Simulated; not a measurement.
# Relaxation around Nb on the Ge site in Ge₃N₄

Nb on the Ge site in Ge₃N₄, a crystal with space group P6₃/m: charge state +1, in a supercell of 56 atoms. The atoms were relaxed with PBEsol.

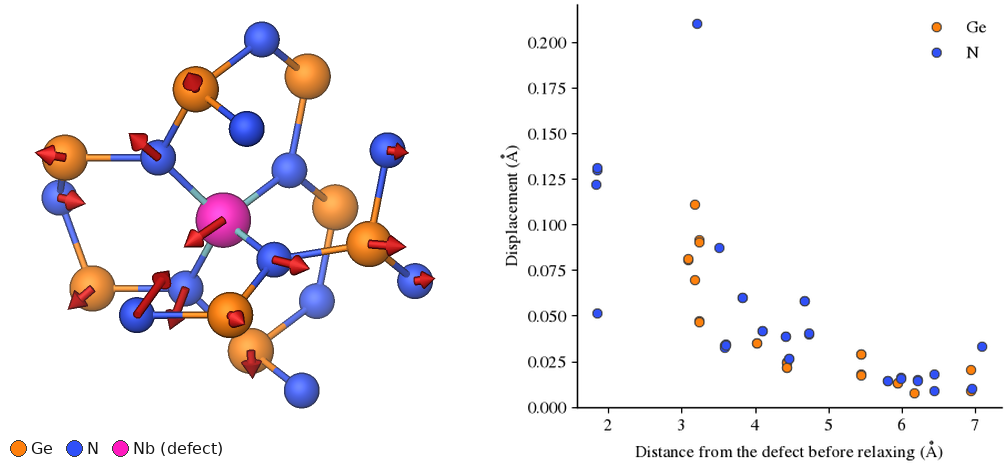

Left: the surroundings of the defect before relaxing, with arrows 7 times as long as the displacements. Right: how far each other atom moves.

The nearest neighbours of the Nb atom are four N. Their distance from it grows from 1.84 to 1.93 Å on average. Nb itself leaves the site's centre by 0.15 Å. The largest displacement of another atom is 0.21 Å; beyond 4.0 Å, half the shortest distance between a defect and its periodic image, no atom moves by more than 0.06 Å.

Measured cost: 72 s on 4 threads of Arm Neoverse V1, shared host (relaxation of atoms, PBEsol, NbGe23N32, 56 atoms, charge +1, k-mesh 1×1×1, cutoff 420 eV).
